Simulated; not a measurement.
# A sum rule for Ba₂ZnP₂

Ba₂ZnP₂ (space group Ibam, No. 72), with a = 6.756 Å, b = 13.108 Å and c = 6.385 Å. The program computed the response with LDA, for independent particles, on a mesh of 6 × 6 × 6 k-points, with Gaussian lines of 0.25 eV full width. The field points along the crystal's 13.11 Å period.

All transitions between bands add to the electrons' share of the dielectric constant, ε∞, each weighted by the inverse of its energy.

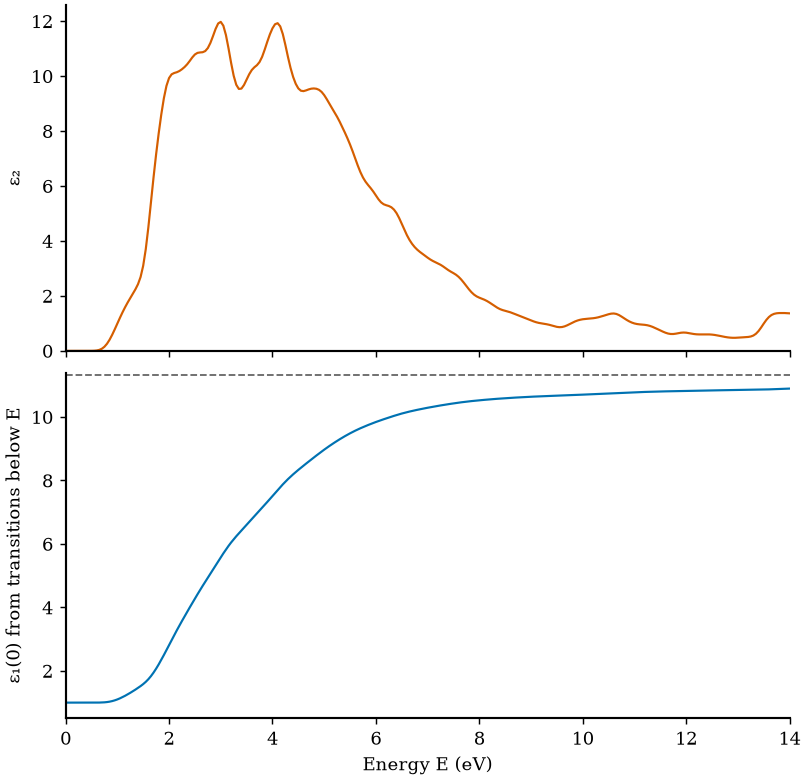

The lower curve adds up the transitions by ε₁(0) = 1 + (2/π) ∫ ε₂(E)/E dE, from zero to the energy on the axis. The dashed line marks where the run's own curve of ε₁ starts, 11.33. Half of what exceeds 1 is reached at 3.3 eV; transitions above 8 eV add 0.81. The integral ends at 10.89, so a small part comes from transitions beyond the plot. Weighted with E instead of 1/E, the same integral counts electrons: up to 14 eV it comes to 17.7 electrons for each Ba₂ZnP₂.

Local fields, left out here, as a rule lower ε∞. The attraction between electron and hole is left out; it would move strength to lower energies. LDA as a rule gives too small a gap, and with it too large a dielectric constant.

The run (SCF and optical response, LDA, Ba2ZnP2, 10 atoms, k-mesh 5×5×5, cutoff 420 eV, dense mesh 6×6×6) took 5 min on 4 threads of Intel Xeon 6975P-C (Granite Rapids), shared host.
